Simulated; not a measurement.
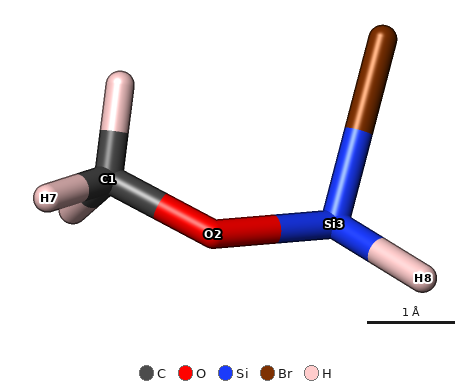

Figure 1. The input geometry (stick view, seen at a tilt; atoms are numbered from 1 in the order of the input). Bond lengths as drawn: Br–Si 2.24 Å, C–H 1.09 Å, C–O 1.41 Å, H–Si 1.49 Å and O–Si 1.63 Å.

**Molecular dynamics, with input and output: CH4BrOSi (part 1 of 3)**

- system: CH4BrOSi, multiplicity 2
- method: UKS BLYP/def2-SVP

The geometry comes from this level: PBE0-D4/def2-TZVP. Figures and captions count atoms from 1; the log counts them from 0 in places.

## Input file
```yaml
crystal:
  periodic: [false, false, false]
  atoms:
    - {symbol: C, position_ang: [-1.035560, 0.599180, -0.133620]}
    - {symbol: O, position_ang: [-0.315237, -0.429395, 0.513500]}
    - {symbol: Si, position_ang: [1.022216, -1.184236, -0.036764]}
    - {symbol: Br, position_ang: [2.581651, 0.302544, -0.642033]}
    - {symbol: H, position_ang: [-1.501844, 0.233719, -1.053214]}
    - {symbol: H, position_ang: [-0.382846, 1.442326, -0.376293]}
    - {symbol: H, position_ang: [-1.816556, 0.937410, 0.547651]}
    - {symbol: H, position_ang: [1.540376, -1.958748, 1.124972]}
basis:
  gaussian: {orbitals: def2-SVP}
magnetization: {spin_polarized: true, initial_magnetization: 1}
hamiltonian: {xc: {name: BLYP}}
md: {timestep: 1 fs, n_steps: 50, ensemble: nvt_nose_hoover, temperature: 500, initial_velocities: maxwell_boltzmann, seed: 740}
```

Machine: 4 threads of Arm Neoverse V1, 23 GiB of memory available, shared host.

Command:
```bash
dft run in.yaml --threads 4 --pin off --events-out ev --progress --plain --max-ram 10444MiB
```

## The program's output
```
Functional definition: BLYP
  name "BLYP"
  cite "Becke, Phys. Rev. A 38, 3098 (1988) doi:10.1103/PhysRevA.38.3098"
  cite "Lee, Yang & Parr, Phys. Rev. B 37, 785 (1988) doi:10.1103/PhysRevB.37.785"
  parameter beta = 0.0042
  parameter a = 0.04918
  parameter b = 0.132
  parameter c = 0.2533
  parameter d = 0.349
  exchange = b88_x(beta = beta)
  correlation = lyp_c(a = a, b = b, c = c, d = d)
1074 factors; their error is unknown
mean field evaluation 1: about -81053.2408 eV, gradient 3.9e1 eV
mean field evaluation 2: about -80999.2387 eV, gradient 1.1e2 eV
mean field evaluation 4: about -81059.6714 eV, gradient 9.2e0 eV
mean field evaluation 8: about -81059.9933 eV, gradient 1.7e-1 eV
mean field evaluation 16: about -81059.8959 eV, gradient 1.6e-4 eV
mean field -81059.89588488 eV, -2978.8962293986 hartree, gradient 1.5e-5 eV, S^2 0.751247; 0 other end points of the search recorded, 0 dependent functions left out
the calculation of the forces begins
reference -81059.89620489 eV, -2978.8962411587 hartree; 34, 33 occupied and 64, 65 virtual orbitals, 1074 factors
md step     0: t =     0.00 fs  T =   500.0 K  F+E_penalty+E_count = -81059.89588488 eV  E_kin = 0.387780 eV  conserved = -81059.50810488 eV  (31 SCF iters)
these checks for a lower state are left out or cut short: starts, cluster_reference, orbital_swaps, neighbouring_geometries, increment
1074 factors; their error is unknown
mean field -81059.86065613 eV, -2978.8949347659 hartree, gradient 1.1e-5 eV, S^2 0.751256; 0 other end points of the search recorded, 0 dependent functions left out
the calculation of the forces begins
reference -81059.86097645 eV, -2978.8949465372 hartree; 34, 33 occupied and 64, 65 virtual orbitals, 1074 factors
md step     1: t =     1.00 fs  T =   456.4 K  F+E_penalty+E_count = -81059.86065613 eV  E_kin = 0.353962 eV  conserved = -81059.50669490 eV  (32 SCF iters)
[... from here on the SCF iterations and repeated set-up lines of each step are left out, up to the last step ...]
md step     2: t =     2.00 fs  T =   390.3 K  F+E_penalty+E_count = -81059.80846245 eV  E_kin = 0.302720 eV  conserved = -81059.50574958 eV  (33 SCF iters)
md step     3: t =     3.00 fs  T =   319.7 K  F+E_penalty+E_count = -81059.75375514 eV  E_kin = 0.247915 eV  conserved = -81059.50586513 eV  (32 SCF iters)
md step     4: t =     4.00 fs  T =   246.6 K  F+E_penalty+E_count = -81059.69676632 eV  E_kin = 0.191271 eV  conserved = -81059.50554926 eV  (33 SCF iters)
md step     5: t =     5.00 fs  T =   178.7 K  F+E_penalty+E_count = -81059.64281490 eV  E_kin = 0.138594 eV  conserved = -81059.50431401 eV  (33 SCF iters)
md step     6: t =     6.00 fs  T =   137.6 K  F+E_penalty+E_count = -81059.60985932 eV  E_kin = 0.106751 eV  conserved = -81059.50324588 eV  (33 SCF iters)
md step     7: t =     7.00 fs  T =   142.9 K  F+E_penalty+E_count = -81059.61386811 eV  E_kin = 0.110850 eV  conserved = -81059.50321111 eV  (32 SCF iters)
md step     8: t =     8.00 fs  T =   195.7 K  F+E_penalty+E_count = -81059.65565119 eV  E_kin = 0.151783 eV  conserved = -81059.50414672 eV  (32 SCF iters)
md step     9: t =     9.00 fs  T =   278.2 K  F+E_penalty+E_count = -81059.72091917 eV  E_kin = 0.215782 eV  conserved = -81059.50555831 eV  (32 SCF iters)
md step    10: t =    10.00 fs  T =   363.1 K  F+E_penalty+E_count = -81059.78782197 eV  E_kin = 0.281636 eV  conserved = -81059.50682155 eV  (32 SCF iters)
md step    11: t =    11.00 fs  T =   426.9 K  F+E_penalty+E_count = -81059.83732008 eV  E_kin = 0.331098 eV  conserved = -81059.50713869 eV  (32 SCF iters)
md step    12: t =    12.00 fs  T =   463.4 K  F+E_penalty+E_count = -81059.86467454 eV  E_kin = 0.359401 eV  conserved = -81059.50651756 eV  (32 SCF iters)
md step    13: t =    13.00 fs  T =   481.7 K  F+E_penalty+E_count = -81059.87830555 eV  E_kin = 0.373597 eV  conserved = -81059.50630523 eV  (32 SCF iters)
md step    14: t =    14.00 fs  T =   484.7 K  F+E_penalty+E_count = -81059.88100120 eV  E_kin = 0.375925 eV  conserved = -81059.50703804 eV  (32 SCF iters)
md step    15: t =    15.00 fs  T =   461.3 K  F+E_penalty+E_count = -81059.86272713 eV  E_kin = 0.357732 eV  conserved = -81059.50731809 eV  (32 SCF iters)
md step    16: t =    16.00 fs  T =   407.0 K  F+E_penalty+E_count = -81059.81935427 eV  E_kin = 0.315673 eV  conserved = -81059.50634048 eV  (32 SCF iters)
md step    17: t =    17.00 fs  T =   338.5 K  F+E_penalty+E_count = -81059.76456525 eV  E_kin = 0.262522 eV  conserved = -81059.50500303 eV  (33 SCF iters)
md step    18: t =    18.00 fs  T =   279.9 K  F+E_penalty+E_count = -81059.71813950 eV  E_kin = 0.217054 eV  conserved = -81059.50431051 eV  (33 SCF iters)
md step    19: t =    19.00 fs  T =   245.0 K  F+E_penalty+E_count = -81059.69095515 eV  E_kin = 0.189998 eV  conserved = -81059.50442515 eV  (32 SCF iters)
md step    20: t =    20.00 fs  T =   232.6 K  F+E_penalty+E_count = -81059.68167653 eV  E_kin = 0.180401 eV  conserved = -81059.50498361 eV  (33 SCF iters)
md step    21: t =    21.00 fs  T =   232.6 K  F+E_penalty+E_count = -81059.68200826 eV  E_kin = 0.180429 eV  conserved = -81059.50554122 eV  (33 SCF iters)
md step    22: t =    22.00 fs  T =   235.2 K  F+E_penalty+E_count = -81059.68385177 eV  E_kin = 0.182405 eV  conserved = -81059.50568470 eV  (33 SCF iters)
md step    23: t =    23.00 fs  T =   238.3 K  F+E_penalty+E_count = -81059.68560587 eV  E_kin = 0.184846 eV  conserved = -81059.50529615 eV  (32 SCF iters)
md step    24: t =    24.00 fs  T =   248.7 K  F+E_penalty+E_count = -81059.69307785 eV  E_kin = 0.192854 eV  conserved = -81059.50508766 eV  (32 SCF iters)
md step    25: t =    25.00 fs  T =   268.2 K  F+E_penalty+E_count = -81059.70866304 eV  E_kin = 0.208027 eV  conserved = -81059.50586906 eV  (32 SCF iters)
md step    26: t =    26.00 fs  T =   283.6 K  F+E_penalty+E_count = -81059.72100261 eV  E_kin = 0.219974 eV  conserved = -81059.50667570 eV  (32 SCF iters)
md step    27: t =    27.00 fs  T =   281.4 K  F+E_penalty+E_count = -81059.71836511 eV  E_kin = 0.218249 eV  conserved = -81059.50620813 eV  (33 SCF iters)
md step    28: t =    28.00 fs  T =   268.5 K  F+E_penalty+E_count = -81059.70668663 eV  E_kin = 0.208200 eV  conserved = -81059.50503106 eV  (31 SCF iters)
md step    29: t =    29.00 fs  T =   264.7 K  F+E_penalty+E_count = -81059.70271952 eV  E_kin = 0.205311 eV  conserved = -81059.50441175 eV  (32 SCF iters)
md step    30: t =    30.00 fs  T =   281.5 K  F+E_penalty+E_count = -81059.71563322 eV  E_kin = 0.218300 eV  conserved = -81059.50482860 eV  (32 SCF iters)
md step    31: t =    31.00 fs  T =   311.4 K  F+E_penalty+E_count = -81059.73927960 eV  E_kin = 0.241512 eV  conserved = -81059.50581756 eV  (33 SCF iters)
md step    32: t =    32.00 fs  T =   337.0 K  F+E_penalty+E_count = -81059.75911242 eV  E_kin = 0.261338 eV  conserved = -81059.50645198 eV  (33 SCF iters)
md step    33: t =    33.00 fs  T =   346.8 K  F+E_penalty+E_count = -81059.76591798 eV  E_kin = 0.268988 eV  conserved = -81059.50628957 eV  (33 SCF iters)
md step    34: t =    34.00 fs  T =   342.8 K  F+E_penalty+E_count = -81059.76175317 eV  E_kin = 0.265856 eV  conserved = -81059.50596247 eV  (33 SCF iters)
md step    35: t =    35.00 fs  T =   330.6 K  F+E_penalty+E_count = -81059.75147291 eV  E_kin = 0.256385 eV  conserved = -81059.50586097 eV  (33 SCF iters)
md step    36: t =    36.00 fs  T =   312.8 K  F+E_penalty+E_count = -81059.73692845 eV  E_kin = 0.242591 eV  conserved = -81059.50580668 eV  (33 SCF iters)
md step    37: t =    37.00 fs  T =   290.1 K  F+E_penalty+E_count = -81059.71864866 eV  E_kin = 0.224969 eV  conserved = -81059.50582040 eV  (33 SCF iters)
md step    38: t =    38.00 fs  T =   263.5 K  F+E_penalty+E_count = -81059.69695321 eV  E_kin = 0.204341 eV  conserved = -81059.50538925 eV  (32 SCF iters)
md step    39: t =    39.00 fs  T =   241.7 K  F+E_penalty+E_count = -81059.67853732 eV  E_kin = 0.187427 eV  conserved = -81059.50448900 eV  (32 SCF iters)
md step    40: t =    40.00 fs  T =   240.2 K  F+E_penalty+E_count = -81059.67633377 eV  E_kin = 0.186262 eV  conserved = -81059.50404585 eV  (32 SCF iters)
md step    41: t =    41.00 fs  T =   266.3 K  F+E_penalty+E_count = -81059.69658438 eV  E_kin = 0.206566 eV  conserved = -81059.50464122 eV  (32 SCF iters)
md step    42: t =    42.00 fs  T =   309.3 K  F+E_penalty+E_count = -81059.73029067 eV  E_kin = 0.239858 eV  conserved = -81059.50581603 eV  (33 SCF iters)
md step    43: t =    43.00 fs  T =   348.0 K  F+E_penalty+E_count = -81059.76009159 eV  E_kin = 0.269917 eV  conserved = -81059.50644881 eV  (33 SCF iters)
md step    44: t =    44.00 fs  T =   371.0 K  F+E_penalty+E_count = -81059.77654867 eV  E_kin = 0.287757 eV  conserved = -81059.50606169 eV  (33 SCF iters)
md step    45: t =    45.00 fs  T =   382.9 K  F+E_penalty+E_count = -81059.78428933 eV  E_kin = 0.296984 eV  conserved = -81059.50563814 eV  (33 SCF iters)
md step    46: t =    46.00 fs  T =   389.1 K  F+E_penalty+E_count = -81059.78830057 eV  E_kin = 0.301804 eV  conserved = -81059.50593642 eV  (32 SCF iters)
md step    47: t =    47.00 fs  T =   383.1 K  F+E_penalty+E_count = -81059.78314352 eV  E_kin = 0.297153 eV  conserved = -81059.50655501 eV  (31 SCF iters)
md step    48: t =    48.00 fs  T =   353.0 K  F+E_penalty+E_count = -81059.75890144 eV  E_kin = 0.273807 eV  conserved = -81059.50674987 eV  (31 SCF iters)
md step    49: t =    49.00 fs  T =   296.5 K  F+E_penalty+E_count = -81059.71320519 eV  E_kin = 0.229958 eV  conserved = -81059.50588380 eV  (32 SCF iters)
these checks for a lower state are left out or cut short: starts, cluster_reference, orbital_swaps, neighbouring_geometries, increment
1074 factors; their error is unknown
mean field -81059.65963899 eV, -2978.8875475222 hartree, gradient 1.3e-5 eV, S^2 0.751345; 0 other end points of the search recorded, 0 dependent functions left out
the calculation of the forces begins
reference -81059.65995896 eV, -2978.8875592809 hartree; 34, 33 occupied and 64, 65 virtual orbitals, 1074 factors
1074 factors; their error is unknown
mean field evaluation 416: about -81059.7284 eV, gradient 2.2e0 eV
mean field -81059.65963899 eV, -2978.8875475222 hartree, gradient 1.3e-5 eV, S^2 0.751345; 1 other end points of the search recorded, 0 dependent functions left out
the calculation of the forces begins
reference -81059.65995896 eV, -2978.8875592809 hartree; 34, 33 occupied and 64, 65 virtual orbitals, 1074 factors
md step    50: t =    50.00 fs  T =   230.4 K  F+E_penalty+E_count = -81059.65963899 eV  E_kin = 0.178719 eV  conserved = -81059.50437174 eV  (32 SCF iters)
```

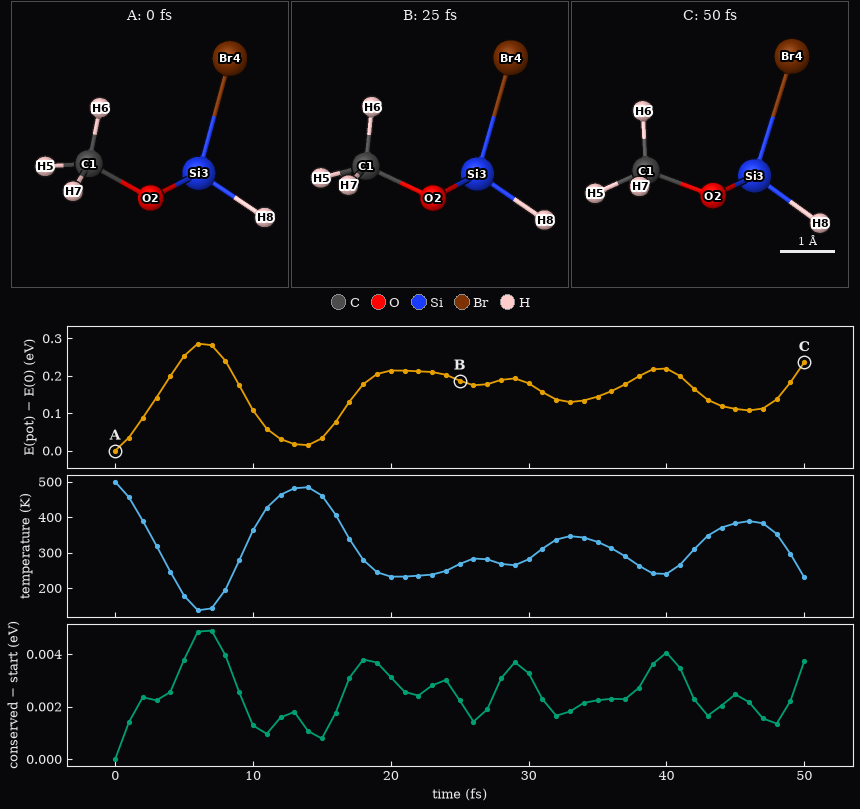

Figure 2. Frames of the molecular dynamics (ball-and-stick, seen at a tilt) above the curves, on which the letters mark them. The trajectory kept here has 51 frames over 50 fs. The temperature starts at 500 K, ranges from 138 to 500 K and averages 307 K over the second half. The potential energy ends 0.236 eV above its first value. The conserved quantity stays within 0.0049 eV. After an unweighted best fit of the last frame on the first, the root-mean-square displacement is 0.23 Å.

```
Total energy: -81059.65995896 eV, -2978.8875592809 hartree
Atom 0 at    -1.129360     0.471591    -0.149247 Å, force    -2.258589     3.026118     0.778456 eV/Å
Atom 1 at    -0.288817    -0.343772     0.582265 Å, force    -0.514674    -0.914702     0.322116 eV/Å
Atom 2 at     0.931409    -1.210901    -0.076372 Å, force     1.750939    -0.450732    -0.476875 eV/Å
Atom 3 at     2.630974     0.318371    -0.639026 Å, force    -0.323800    -0.443279     0.061794 eV/Å
Atom 4 at    -1.981534     0.068081    -0.785734 Å, force     0.990843    -0.596752     0.258721 eV/Å
Atom 5 at    -0.579608     1.261366    -0.728006 Å, force    -0.086732    -0.396528    -0.043852 eV/Å
Atom 6 at    -1.706582     1.053807     0.658912 Å, force     0.375724    -0.239880    -0.873985 eV/Å
Atom 7 at     1.425423    -2.078945     1.057910 Å, force     0.066289     0.015757    -0.026376 eV/Å
Dipole moment:    -0.392917    -0.088359    -0.068064 e Å
```

## Trajectory as extended XYZ (Å, eV, eV/Å), 51 frames, from step=0 to step=50
```
8
Properties=species:S:1:pos:R:3:forces:R:3 step=0 time_fs=0.0 energy=-81059.89589 temperature=500.0
C    -1.0356    0.5992   -0.1336   -0.0432  -0.0302   0.1282
O    -0.3152   -0.4294    0.5135   -0.8157   0.2202   0.6936
Si    1.0222   -1.1842   -0.0368    0.6631  -1.0912  -0.5422
Br    2.5817    0.3025   -0.6420    0.5623   0.4782  -0.2006
H    -1.5018    0.2337   -1.0532   -0.2928  -0.1372  -0.5140
H    -0.3828    1.4423   -0.3763    0.2879   0.4871  -0.1623
H    -1.8166    0.9374    0.5477   -0.4653   0.2373   0.3178
H     1.5404   -1.9587    1.1250    0.1039  -0.1643   0.2795
8
Properties=species:S:1:pos:R:3:forces:R:3 step=1 time_fs=1.0 energy=-81059.86066 temperature=456.4
C    -1.0367    0.6003   -0.1322    0.5386   0.1024   0.0672
O    -0.3052   -0.4338    0.5161   -1.4571   0.8458   0.7950
Si    1.0184   -1.1814   -0.0383    1.0666  -1.3890  -0.5786
Br    2.5816    0.3023   -0.6416    0.5741   0.4831  -0.1987
H    -1.5040    0.2222   -1.0292   -0.4180  -0.3569  -0.9940
H    -0.3857    1.4502   -0.4111    0.0715   0.1364   0.0488
H    -1.8411    0.9448    0.5069   -0.4489   0.2709   0.6987
H     1.5342   -1.9705    1.1258    0.0732  -0.0928   0.1617
8
Properties=species:S:1:pos:R:3:forces:R:3 step=2 time_fs=2.0 energy=-81059.80846 temperature=390.3
C    -1.0375    0.6014   -0.1308    0.7242   0.2479  -0.1155
O    -0.2961   -0.4376    0.5192   -2.0547   1.4246   0.8932
Si    1.0149   -1.1790   -0.0401    1.4591  -1.6847  -0.5966
Br    2.5817    0.3022   -0.6411    0.5827   0.4848  -0.1962
H    -1.5101    0.2074   -1.0147   -0.3828  -0.4383  -1.1347
H    -0.3879    1.4594   -0.4455   -0.1544  -0.2330   0.2715
H    -1.8700    0.9547    0.4728   -0.2091   0.2064   0.8504
H     1.5288   -1.9832    1.1282    0.0348  -0.0077   0.0279
8
Properties=species:S:1:pos:R:3:forces:R:3 step=3 time_fs=3.0 energy=-81059.75375 temperature=319.7
C    -1.0377    0.6028   -0.1295    0.4358   0.2570  -0.4638
O    -0.2882   -0.4406    0.5228   -2.5594   1.9219   0.9770
Si    1.0120   -1.1771   -0.0420    1.7989  -1.9455  -0.6035
Br    2.5818    0.3021   -0.6407    0.5885   0.4835  -0.1934
H    -1.5200    0.1883   -1.0111   -0.1720  -0.3325  -0.8864
H    -0.3915    1.4664   -0.4773   -0.3071  -0.5129   0.4626
H    -1.9008    0.9666    0.4468    0.2171   0.0523   0.8076
H     1.5237   -1.9959    1.1308   -0.0019   0.0761  -0.1001
```

Timing: the run behind this (8 atoms in its input) took 78 s (wall time) on 4 threads of Arm Neoverse V1. The machine was shared, so the time is rough. The program was a development build.
